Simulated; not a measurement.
## Simulated XPS, UPS and emission spectra of Tc

What would valence photoemission of Tc look like, and what sets its shape?

Program: an electronic-structure code. Level of theory: DFT, r2SCAN, plane-wave PAW, default files, scalar-relativistic, in the first sound run; inputs show where later runs differ. Results are calculated unless marked as measured.

### 1. Set-up

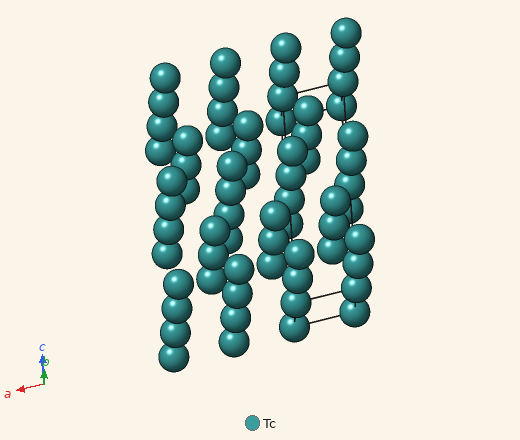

The cell as given, from a free direction (technetium teal). 3×3×1 cells are drawn. Some periodic images of atoms are drawn too.

### 2. Self-consistent run, DOS and bands

First the ground state, then the DOS by atom and shell, which the cross sections turn into spectra. The DOS is taken on a denser mesh than the density.

File input.yaml:

```yaml
crystal:
  lattice:
    - [2.7393552909, 0.0, 0.0]
    - [-1.3696776454, 2.3723512719, 0.0]
    - [0.0, 0.0, 8.76968444]
  atoms:
    - { symbol: Tc, position: [0.6666666667, 0.3333333333, 0.75] }
    - { symbol: Tc, position: [0.0, 0.0, 0.5] }
    - { symbol: Tc, position: [0.3333333333, 0.6666666667, 0.25] }
    - { symbol: Tc, position: [0.0, 0.0, 0.0] }
kpoints:
  mp_grid: { grid: [18, 18, 4] }
  band_path:
    path:
      - [[0.0, 0.0, 0.0], [0.5, 0.0, 0.0], [0.333333, 0.333333, 0.0], [0.0, 0.0, 0.0], [0.0, 0.0, 0.5], [0.5, 0.0, 0.5], [0.333333, 0.333333, 0.5], [0.0, 0.0, 0.5]]
      - [[0.5, 0.0, 0.5], [0.5, 0.0, 0.0]]
      - [[0.333333, 0.333333, 0.5], [0.333333, 0.333333, 0.0]]
    npoints: 10
scf:
  occupations: { method: fermi_dirac, width: 0.05 }
  n_extra_bands: 12
hamiltonian:
  xc: r2scan
  pseudopotentials: { kind: paw }
output:
  forces: true
  stress: true
  dos:
    projected: true
    de: 0.05
    e_range: [-28, 12]
    nscf_kmesh: { grid: [24, 24, 8] }
  fatbands: true
  write_density: true
  write_potential: true
  elf: true
  volumetric_format: npy
```

Command:

```
$ dft run input.yaml --threads 2 --pin off --max-ram 4096MiB --backend cpu --events-out ev --progress --plain --runs-dir out
```

Numbers of over 12 decimals in the logs are rounded to 6 here.

The program printed:

```text
scf.n_extra_bands = 12 over 30 filled bands (N_el = 60.0): the run solves 42 bands
Engine: dft, aarch64-unknown-linux-gnu
Pseudopotentials: kind: paw
Pseudopotential: Tc, paw, valence charge 15, recommended cutoff 500 eV (normal), Tc.paw
Functional definition: r2SCAN
  parameter k0 = 0.174
  parameter k1 = 0.065
  parameter a1 = 4.9479
  exchange = r2scan_x(k0 = k0, k1 = k1, a1 = a1)
  correlation = r2scan_c
Crystal: 4 atoms, lattice volume = 56.992 Å³
Basis set: ecut = 500 eV, 1399 PW (Γ), exchange–correlation on 80×80×256 points (64 copies of the dense FFT grid, shifted against one another)
Bands: 42, of which v1, the nominal top of the filled ones, is band 30 counted from 1 (29 counted from 0)
Symmetry: 24 space group operations
Space group: P63/mmc (ITA 194), of the structure as read, at distance tolerance 3.8e-5 Å
k-points: 111 of 1296
Non-local potential: Tc, projectors of the file, l = 0: 3, l = 1: 3, l = 2: 2, l = 3: 2
PAW form: soft (Blöchl's): semilocal exchange-correlation on the pseudo side does not see the compensation charge
PAW frozen core: Tc, regenerated for the run's functional (the file was generated under x = pbe(κ = 0.804, μ = 0.219515), c = pbe(β = 0.066725))
PAW one-centre angular grid: Tc, 590 points (default); XC on 160 Gauss nodes
Initial density: superposition of atomic densities (chi_scale 0.1, normalization cell)
Initial wavefunctions: pseudopotential atomic-orbital guess
Functional: x = r2scan, c = r2scan; τ floored in thin density (d = 2e-4 eV/Å³)
SCF iter   1: F=—  HF=-21638.935031 eV  |F-HF|=—  |Δ(HF+E_count)|=         —  Δρ=6.09e-2  dr2=1.97e0  dr2_τ=2.39e-1  ethr=3.10e-3  ⟨swp⟩=5.1  Hψ=15757  notcnv=0  defer=55
preconditioner: auto → Kerker (q_TF=auto, 2.752 Å⁻¹)  [metal: Δε(μ)=0.007 eV  Ē_g=7.886 eV  σ=0.050 eV  W_gap=0.04  n_scr=24 (ndim 8)  ℏωp=26.0 eV  f_vac=0.000  D(μ)=3.40/eV (n_scr^D=38)]
SCF iter   2: F=—  HF=-21638.446196 eV  |F-HF|=—  |Δ(HF+E_count)|=   4.89e-1  Δρ=2.76e-2  dr2=3.89e-1  dr2_τ=6.43e-2  ethr=3.10e-3  ⟨swp⟩=2.9  Hψ=8564  notcnv=0  defer=342
SCF iter   3: F=—  HF=-21638.396640 eV  |F-HF|=—  |Δ(HF+E_count)|=   4.96e-2  Δρ=8.18e-3  dr2=4.86e-2  dr2_τ=1.22e-2  ethr=6.48e-4  ⟨swp⟩=2.5  Hψ=8144  notcnv=0  defer=342
SCF iter   4: F=—  HF=-21638.400511 eV  |F-HF|=—  |Δ(HF+E_count)|=   3.87e-3  Δρ=6.33e-3  dr2=4.63e-2  dr2_τ=1.06e-2  ethr=8.11e-5  ⟨swp⟩=2.4  Hψ=6263  notcnv=0  defer=342
SCF iter   5: F=—  HF=-21638.398927 eV  |F-HF|=—  |Δ(HF+E_count)|=   1.58e-3  Δρ=2.23e-3  dr2=5.52e-3  dr2_τ=8.63e-5  ethr=7.71e-5  ⟨swp⟩=1.0  Hψ=4340  notcnv=0  defer=342
SCF iter   6: F=—  HF=-21638.398842 eV  |F-HF|=—  |Δ(HF+E_count)|=   8.50e-5  Δρ=4.73e-4  dr2=2.58e-4  dr2_τ=2.97e-6  ethr=9.20e-6  ⟨swp⟩=1.0  Hψ=4330  notcnv=0  defer=342
SCF iter   7: F=—  HF=-21638.398847 eV  |F-HF|=—  |Δ(HF+E_count)|=   4.46e-6  Δρ=8.43e-5  dr2=9.79e-6  dr2_τ=3.58e-7  ethr=4.30e-7  ⟨swp⟩=1.1  Hψ=4378  notcnv=0  defer=342
SCF iter   8: F=—  HF=-21638.398847 eV  |F-HF|=—  |Δ(HF+E_count)|=   1.12e-7  Δρ=1.06e-5  dr2=6.38e-8  dr2_τ=4.83e-9  ethr=1.67e-10  ⟨swp⟩=12.7  Hψ=30387  notcnv=0
SCF iter   9: F=-21638.398847 eV  HF=-21638.398847 eV  |F-HF|=6.33e-10  |Δ(HF+E_count)|=   2.99e-8  Δρ=1.94e-6  dr2=1.52e-9  dr2_τ=5.43e-10  ethr=1.06e-10  ⟨swp⟩=5.4  Hψ=24103  notcnv=0
SCF 1 converged in 9 iterations: F = -21638.398847 eV  dr2 = 1.52e-9
  greatest PAW one-centre occupation: 0.987 electrons in one spin orbital (limit 2), on the Tc atom at site 2 (counted from 0), in its partial waves of l = 0
NSCF: frozen V_eff on 93 k-points
NSCF: frozen V_eff on 305 k-points
SCF converged after 9 iterations
Free energy (F): -21638.398847 eV
Harris-Foulkes:  -21638.398847 eV  (|F-HF|=6.33e-10)
Internal energy: -21638.370131 eV  (E = F + TS)
E sigma→0 (E₀):  -21638.384489 eV
Entropy (-TS):   -0.028717 eV (-7.179 meV/atom)
Fermi energy:    22.483582 eV
--- Per-component energies (eV) ---
  E_band       = -245.236083
  E_kinetic    = 2493.415854
  E_local      = -4705.138158  (includes V_loc(G=0)·N_el)
  E_nonlocal   = 1138.800927
  E_hartree    = 1270.594182
  E_xc         = -937.904037
  E_vxc        = -1328.702024  (∫ρ·V_xc dr)
  E_paw        = -13177.719804  (= ΣΔE_a)
  E_vpaw       = -474.743791  (= ΣTr[D̂ρ^β])
  E_aug_tail   = -0.000117  (compensation charges beyond the density's cutoff)
  E_vtau       = 89.943277  (kinetic-family band-sum trace: ∫τ·v_τ [+ j·A + Jᵃ·Aᵃ] dr)
  E_ewald      = -7719.444811
  E_core_change = -0.974167  (= ΣΔE_core)
  E_smearing   = -0.028717  (= −TS)
  E_closure    = -0.000000  (closes the sum)
  Σ components = -21638.398847   (vs F -21638.398847, Δ=0.00e0)
--- Forces (eV/Å), atoms counted from 1 ---
  atom   1  Tc     0.00000000     0.00000000     0.00000000
  atom   2  Tc    -0.00000000     0.00000000     0.00000000
  atom   3  Tc     0.00000000     0.00000000    -0.00000000
  atom   4  Tc    -0.00000000     0.00000000    -0.00000000
  max |Σ_I F_I| component: 2.31e-18 eV/Å
--- Stress (GPa, compression-positive) ---
       -0.908646       0.000000       0.000000
        0.000000      -0.908646      -0.000000
        0.000000      -0.000000      -0.482496
  P = ⅓ Tr σ = -0.7666 GPa (-7.666 kbar)
--- Band table (eV; the first three rows and the last of 111) ---
  k-point 0: bands = [... 26 lower, 20.8629, 21.1427, 21.1427, 21.2379, 21.2379, 22.7704, 22.7704, 23.5090, ... 8 higher]
  k-point 1: bands = [... 26 lower, 21.0286, 21.0286, 21.1120, 21.1120, 21.1339, 22.9292, 22.9292, 23.4632, ... 8 higher]
  k-point 2: bands = [... 26 lower, 20.9066, 20.9066, 20.9066, 20.9066, 22.3713, 22.3713, 23.2411, 23.2411, ... 8 higher]
  k-point 110: bands = [... 26 lower, 20.4444, 20.4444, 22.3533, 22.3533, 23.3225, 23.3225, 25.0048, 25.0048, ... 8 higher]
```

Elapsed: 48 s, on 2 threads of Arm Neoverse V2, shared host; peak memory 0.78 GiB; 95 s of CPU time.

This step gave:

* free energy: -21638.3988 eV
* energy at zero smearing: -21638.3845 eV
* smearing term TS: 0.02872 eV
* Fermi energy: 22.48 eV
* symmetry operations: 24
* pressure: -0.7666 GPa
* zero of energy: Fermi level
* share of occupied states in no projected shell: 0.0173 of the occupied states in the window
* DOS at the Fermi level: 3.121 states/eV/cell

Electronic bands along the path, in eV, zero at the Fermi level; # counts the bands kept:

```tsv
point	#11	#12	#13	#14	#15	#16	#17	#18
Γ	-1.61	-1.33	-1.33	-1.24	-1.24	0.29	0.29	1.03
M	-0.67	0.05	0.07	2.04	3.00	3.06	3.14	3.19
K	-2.02	-1.97	-0.14	-0.14	1.32	1.32	2.35	2.42
Γ	-1.61	-1.33	-1.33	-1.24	-1.24	0.29	0.29	1.03
A	-1.57	-1.57	-1.57	-1.57	-0.10	-0.10	0.77	0.77
L	-0.14	-0.14	0.57	0.57	2.15	2.15	3.05	3.05
H	-2.03	-2.03	-0.12	-0.12	0.85	0.85	2.53	2.53
A	-1.57	-1.57	-1.57	-1.57	-0.10	-0.10	0.77	0.77
jump to L	-0.14	-0.14	0.57	0.57	2.15	2.15	3.05	3.05
M	-0.67	0.05	0.07	2.04	3.00	3.06	3.14	3.19
jump to H	-2.03	-2.03	-0.12	-0.12	0.85	0.85	2.53	2.53
K	-2.02	-1.97	-0.14	-0.14	1.32	1.32	2.35	2.42
```

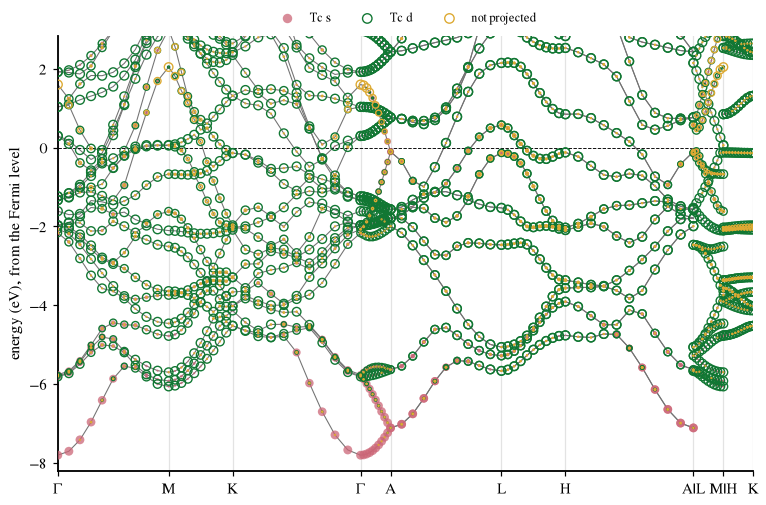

Electronic bands along the path; dots are coloured as in the legend, and their area grows with the weight.

The DOS has structure finer than the step of the table below, so its rows give means over 2 eV, whole bins alone (the curve runs from -9.28 to 9.43 eV). Peaks (eV: height): total -4.8: 6.78, -4.5: 6.24, -2.1: 7.60, -1.4: 6.69; Tc 4d -4.8: 5.79, -2.1: 7.03, -1.4: 6.22, 3.0: 5.97; Tc 5s -5.3: 1.17, -0.8: 0.352, 6.1: 0.385; Tc 5p* -2.0: 0.234, -0.6: 0.221, 8.9: 0.559.

* holds the states left over by the projection beside any projected weight of its own. The DOS by E, zero at the Fermi level; means over each step; values in states/eV/cell:

```tsv
E (eV)	total	Tc 4d	Tc 5s	Tc 5p*
-8	0.0539	2.7e-4	0.0531	5.5e-4
-6	1.91	1.27	0.625	0.0243
-4	4.57	4.03	0.452	0.0914
-2	5.20	4.76	0.287	0.151
0	4.03	3.64	0.225	0.163
2	4.07	3.86	0.121	0.0897
4	2.06	1.66	0.278	0.118
6	0.950	0.294	0.354	0.302
8	0.842	0.119	0.265	0.458
```

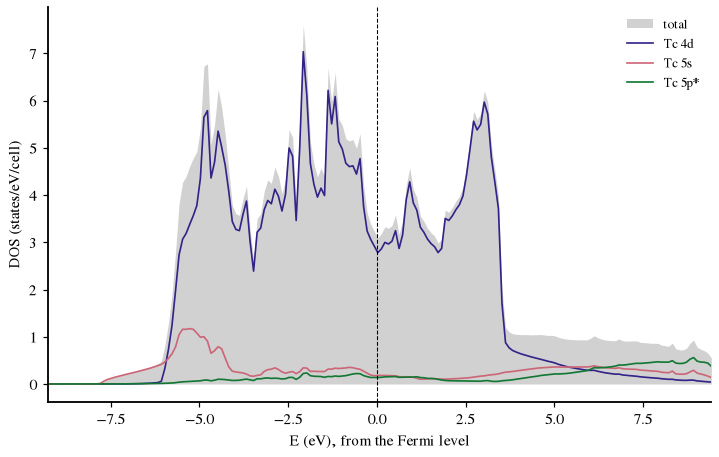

DOS, plotted against E.

Sums over each group's atoms; a table of it gives point samples, which can step over narrow peaks. DOS of the group against E, zero at the Fermi level; values in states/eV:

```tsv
E (eV)	Tc1: Tc 4d	Tc2: Tc 4d	Tc2: Tc 5s	Tc1: Tc 5s
-8	0	0	6.0e-4	5.9e-4
-6	0.155	0.138	0.241	0.220
-4	1.61	1.75	0.138	0.122
-2	3.67	2.63	0.145	0.185
0	1.48	1.38	0.0915	0.0868
2	1.56	1.94	0.0598	0.0443
4	0.320	0.336	0.145	0.139
6	0.140	0.148	0.187	0.179
8	0.0599	0.0546	0.129	0.127
```

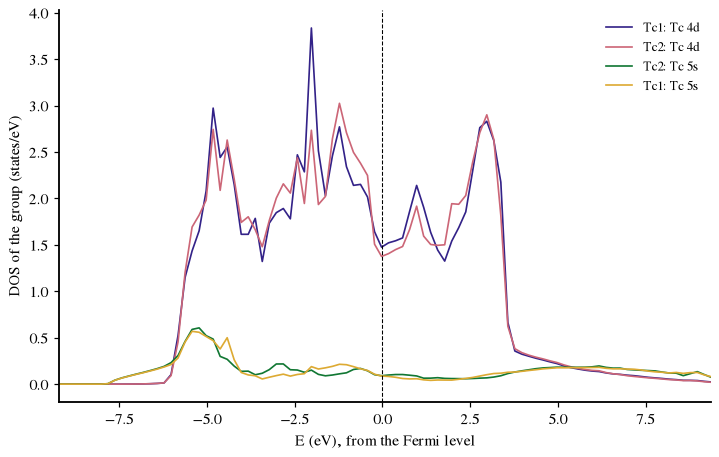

DOS of the group, plotted against E.

This run's widths, added to any smearing of the DOS itself: Gaussian 0.15 eV, Lorentzian 0.1 eV. Intensity against binding energy, zero at the Fermi level; values in % of the maximum within 13 eV:

```tsv
binding energy (eV)	21.2 eV	100 eV	250 eV	1486.7 eV	8047.8 eV
-1	0.970	0.987	0.972	0.975	0.903
0	26.3	26.6	26.4	26.4	23.9
1	85.1	86.0	85.2	85.4	77.4
2	96.3	96.4	96.3	96.4	85.3
3	66.2	67.5	66.4	66.6	62.0
4	60.2	61.5	60.4	60.6	56.9
5	73.4	83.3	74.8	76.5	92.2
6	8.32	14.3	9.12	10.2	23.8
7	0.787	3.64	1.17	1.69	8.61
8	0.355	0.498	0.375	0.400	0.709
9	0.220	0.258	0.225	0.232	0.299
```

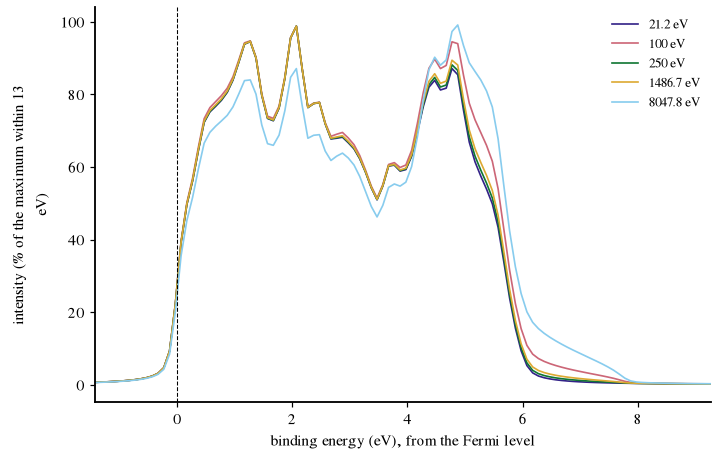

Intensity against binding energy.

Maxima picked by a test of local sharpness, so broad peaks and shoulders can be missing; peaks within 0.45 eV of a curve's cut are left out. Valence peaks, by row:

```tsv
photon energy (eV)	binding energy (eV)	height (% of the maximum within 13 eV)	main shell	its share (%)
21.2	4.8	88.12	Tc 4d	99.86
21.2	4.45	84.1	Tc 4d	99.87
21.2	3.7	60.96	Tc 4d	99.88
21.2	2.85	68.38	Tc 4d	99.87
21.2	2.45	78.63	Tc 4d	99.88
21.2	2.05	100	Tc 4d	99.87
21.2	1.25	94.92	Tc 4d	99.88
100	4.8	95.8	Tc 4d	87.69
100	4.45	89.89	Tc 4d	89.19
100	3.75	61.52	Tc 4d	94.4
100	2.85	69.67	Tc 4d	93.57
100	2.45	78.72	Tc 4d	95.24
100	2.05	100	Tc 4d	95.34
100	1.25	95.15	Tc 4d	95.12
250	4.8	89.18	Tc 4d	98.12
250	4.45	84.9	Tc 4d	98.37
250	3.7	61.03	Tc 4d	99.21
250	2.85	68.55	Tc 4d	99.05
250	2.45	78.65	Tc 4d	99.3
250	2.05	100	Tc 4d	99.31
250	1.25	94.96	Tc 4d	99.28
1487	4.8	90.51	Tc 4d	95.77
1487	4.45	85.9	Tc 4d	96.31
1487	3.7	61.1	Tc 4d	98.16
1487	2.85	68.78	Tc 4d	97.8
1487	2.45	78.65	Tc 4d	98.36
1487	2.05	100	Tc 4d	98.37
1487	1.25	94.99	Tc 4d	98.32
8048	4.85	100	Tc 4d	66.03
8048	4.45	90.29	Tc 4d	70.48
8048	3.75	55.43	Tc 4d	83.15
8048	2.85	63.9	Tc 4d	80.97
8048	2.45	69.63	Tc 4d	85.47
8048	2.05	88.21	Tc 4d	85.78
8048	1.25	84.38	Tc 4d	85.13
```

Window up to 9.4 eV. Shell moments, by row:

```tsv
element	shell	occupied states an atom	centre of occupied part (eV)	rms width of occupied part (eV)	centre up to the window's top (eV)	rms width up to the window's top (eV)
Tc	5s	0.7793	-4.197	1.897	-0.1659	5.156
Tc	5p*	0.1781	-2.347	1.589	4.261	4.36
Tc	4d	6.042	-2.789	1.629	-0.8216	2.952
```

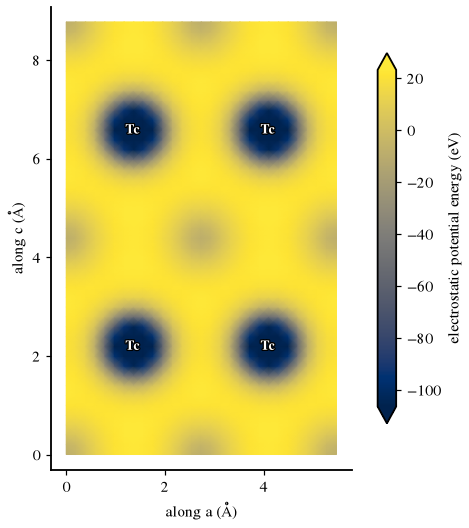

Electrostatic potential energy in the ac plane at fractional y = 0.000, with atoms of Tc within 0.2 Å of it. With pseudopotentials it is smooth inside the atoms' cores, unlike the true potential. The map starts off the cell's origin, so that atoms lie inside it.

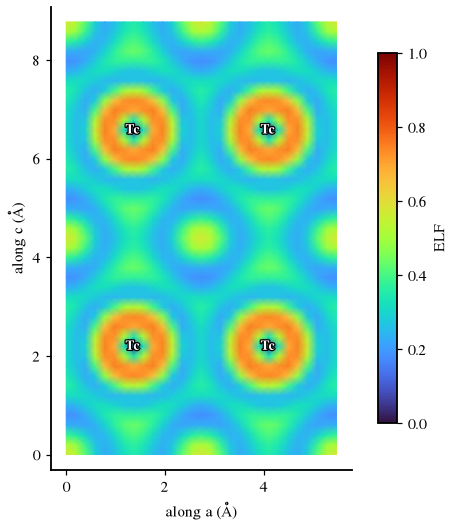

ELF in the ac plane at fractional y = 0.000, with atoms of Tc within 0.2 Å of it. It is the smooth field of the valence electrons, not physical close to the nuclei. The map starts off the cell's origin, so that atoms lie inside it.

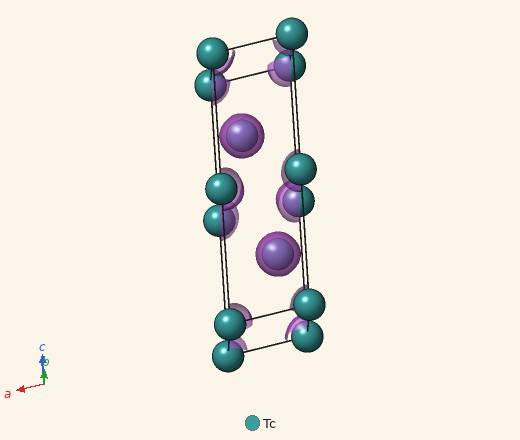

Surface of ELF = 0.68.

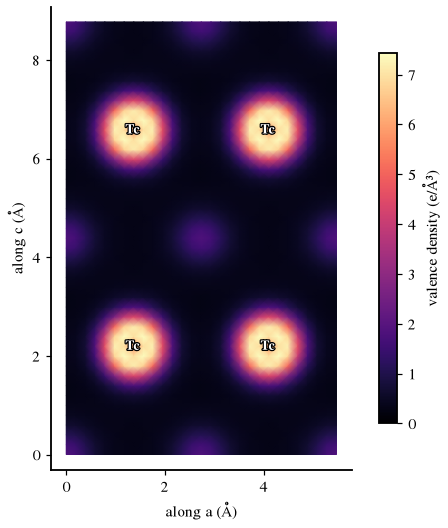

Valence density in the ac plane at fractional y = 0.000, with atoms of Tc within 0.2 Å of it. It is the smooth field of the valence electrons, not physical close to the nuclei. The map starts off the cell's origin, so that atoms lie inside it.

The spectra weight each projected shell by its atomic cross section (Dirac–Hartree–Slater) and angular factor, for unpolarised light with the analyser at 54.7° from the beam. Broadening, on top of any smearing of the DOS itself: a Gaussian of 0.15 eV and a Lorentzian of 0.1 eV plus 0 times the binding energy (full widths), Fermi edge at 20 K. Curves are cut 10 eV under the photon energy, above any shell that the free atom's threshold puts out of reach, or at the lower edge of the window: 9.3 eV at 21.2 eV, 9.3 eV at 100 eV, 9.3 eV at 250 eV, 9.3 eV at 1486.7 eV and 9.3 eV at 8047.8 eV. A star in tables and legends marks shells that hold the states left over by the projection (1.7 % of the filled ones), a stand-in for orbitals that the files don't project on. Dipole terms alone, which is rough above 3 keV; no background, satellites or final-state effects.

Share of each shell in the spectrum's area (%), by photon energy:

```tsv
shell	21.2 eV	100 eV	250 eV	1486.7 eV	8047.8 eV
Tc 5s	0.1	9.4	1.4	3.1	26.3
Tc 4d	99.8	90.1	98.5	96.6	72.7
```

At the Fermi level the DOS is 3.12 states/eV a cell, and on the broadened curves Tc 4d holds 90 % of the total there.

[end of part 1 of 3]

[Logs are printed without paths, hosts, clocks, repeated set-up lines and the standing remarks that a program may print on its own settings, such as how far it seeks lower states.]

[Hosts, paths, dates, database ids (printed as entryN), source tags and the programs' standing remarks are cut or masked in the printed files.]

[Maps of the electrostatic potential energy from the program leave out the sawtooth potential of an applied field or a dipole correction, so their vacuum need not be flat; work functions include it.]

[Peak lists hold at most the 14 tallest peaks of each spectrum; further lines can be left out.]
